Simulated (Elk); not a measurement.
## Energy of MoRu along an even scaling of the cell

System: MoRu (P-6m2, 2 atoms in the cell).
Method: Kohn-Sham DFT of a periodic cell, LDA, APW+lo converged, no spin polarisation (Elk 11.2.3 (patched build)).

The 7 runs differ only in the geometry, by an even scaling of the cell at fixed fractional positions. The structure derives from a Materials Project entry.

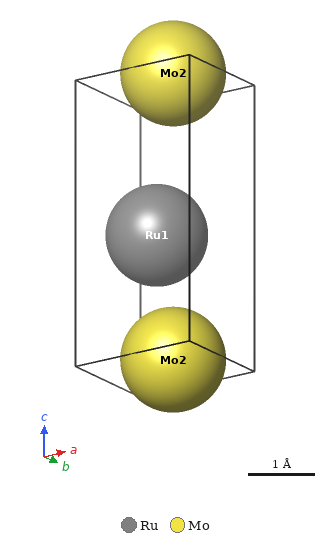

Figure 1. The structure of run 4 (spheres-only view of the cell of the calculation, seen at an oblique angle; atoms are numbered from 1 in the order of the input). An atom can appear more than once, as a periodic image.

**Input of run 4**
```
tasks
  0

xctype
  3

rgkmax
  10.0

gmaxvr
  20.0

lmaxapw
  10

lmaxo
  10

nrmtscf
  1.5

nxlo
  2

lorbcnd
  .true.

nempty
  8

epspot
  1e-06

epsengy
  1e-05

maxscl
  120

stype
  3

swidth
  0.001837466

tforce
  .true.

sppath
  './'

avec
  5.24855329892 0.00000000000 0.00000000000
  -2.62427664946 4.54538049002 0.00000000000
  0.00000000000 0.00000000000 8.43518373057

atoms
  2
  'Ru.in'
  1
  0.3333333333 0.6666666667 0.5000000000   0.000 0.000 0.000
  'Mo.in'
  1
  0.6666666667 0.3333333333 0.0000000000   0.000 0.000 0.000

ngridk
  11 11 6
```

Command:
```bash
OMP_NUM_THREADS=2 elk
```

Run 5 differs from it as follows:
```diff
-  5.24855329892 0.00000000000 0.00000000000
-  -2.62427664946 4.54538049002 0.00000000000
-  0.00000000000 0.00000000000 8.43518373057
+  5.28331294299 0.00000000000 0.00000000000
+  -2.64165647159 4.57548322493 0.00000000000
+  0.00000000000 0.00000000000 8.49104750247
```

**Results, with one run withheld**

```tsv
run	volume per atom (Å³)	free energy per atom, from the lowest run given (meV)
1	14.015	0.00
2	14.314	4.02
3	14.612	19.55
4	14.910	45.25
5	15.208	?
6	15.506	122.71
7	15.805	172.61
```

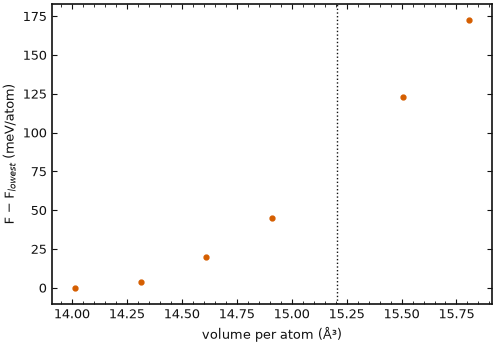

Figure 2. Free energy per atom of the runs given; the dotted line marks run 5.

Fit the runs given and predict run 5.

A cubic polynomial in V^(−2/3) (the Birch–Murnaghan form), fitted to the 6 runs given, misses them by at most 0.02 meV per atom. With x = V^(−2/3) − 0.16561 Å⁻², it reads F = 38.166 − 12717 x + 1.0389e+06 x² + 2.4846e+06 x³ (meV per atom). At run 5 it gives 80.00 meV per atom, and the run itself gives 79.97. The fit has its minimum at 14.068 Å³ per atom, where V d²F/dV² gives 323 GPa. Cell shape and fractional positions are held, so this is the stiffness under even scaling; the relaxed bulk modulus wasn't computed.

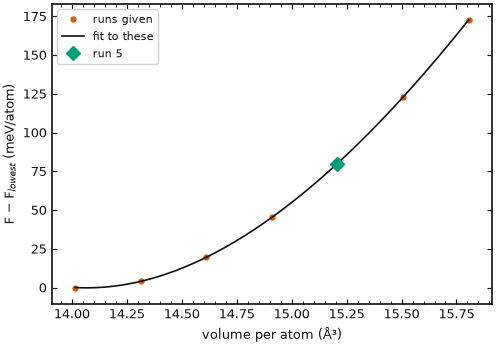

Figure 3. The fit and the withheld run.

**End of the output (run 5)**
```
[...]



Charges :
 core                        :    56.00000000
 valence                     :    30.00000000
 interstitial                :    3.492480856
 muffin-tins (core leakage)
  species : 1 (Ru)
   atom 1                    :    42.46632531     ( -0.9734532931E-06)
  species : 2 (Mo)
   atom 1                    :    40.04119383     (  0.7868417029E-07)
 total in muffin-tins        :    82.50751914
 total calculated charge     :    86.00000677
 total charge                :    86.00000000
 error                       :   0.6769860008E-05

┌──────────────────────────────┐
│ Self-consistent loop stopped │
└──────────────────────────────┘

Wrote STATE.OUT

Forces :
 species :    1 (Ru)
  atom :    1
   Hellmann-Feynman          :    -0.00000000    0.00000000    0.00000000
   IBS                       :     0.00000000   -0.00000000    0.00000000
   total force               :    -0.00000000   -0.00000000    0.00000000
   total magnitude           :     0.00000000
 species :    2 (Mo)
  atom :    1
   Hellmann-Feynman          :    -0.00000000    0.00000000    0.00000000
   IBS                       :     0.00000000    0.00000000    0.00000000
   total force               :     0.00000000    0.00000000    0.00000000
   total magnitude           :     0.00000000
```

Time and hardware: 7 timed runs behind this (LDA equation of state; inputs of 2 atoms) took 3.8 to 4.4 min of wall time each (median 4.2 min), on 2 threads of Arm Neoverse V1. The hosts were shared with other jobs, which can slow a run.
